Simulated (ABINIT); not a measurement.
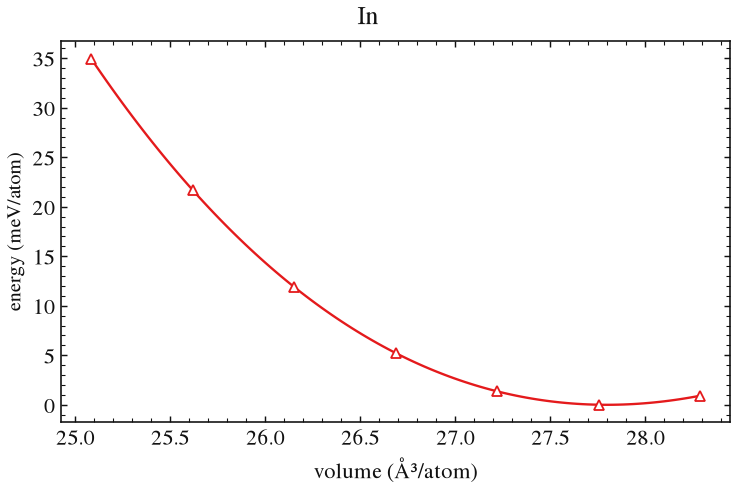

The figure shows the energy against volume for In, space group Im-3m (No. 229).

The given structure:
```
In
1.0
    -1.88253    1.88253    1.88253
     1.88253   -1.88253    1.88253
     1.88253    1.88253   -1.88253
In
1
Cartesian
  0.0000 0.0000 0.0000
```

How it was computed, with ABINIT 10.8.3: plane-wave DFT, no spin polarisation; energies at scaled volumes of the given cell, shape and fractions fixed, counted from the fit's minimum, third-order Birch-Murnaghan fit. Level: PBE.

- k mesh: 10×10×10
- occupations: Fermi–Dirac
- smearing width: 0.05 eV
- potentials: JTH PAW PBE v2.0
- wave cutoff: 598.7 eV
- program settings: ecut fine grid 1197.3 eV

From this curve and the settings, what does the calculation give for the pressure at the same points?

The pressure falls from 4.45 GPa at volume 25.08 Å³/atom to −0.66 GPa at 28.29 Å³/atom, and changes sign near 27.73 Å³/atom.

| volume (Å³/atom) | pressure (GPa) |
| --- | --- |
| 25.08 | 4.45 |
| 25.62 | 3.34 |
| 26.15 | 2.37 |
| 26.69 | 1.48 |
| 27.22 | 0.68 |
| 27.75 | −0.03 |
| 28.29 | −0.66 |

Note: pressures at fixed basis lie under the slope of the energies.

Cost: the PBE equation of state behind this took 58 s on one thread of Arm Neoverse V2. Command: `abinit run.abi > log 2>&1`. The host was shared with other jobs.
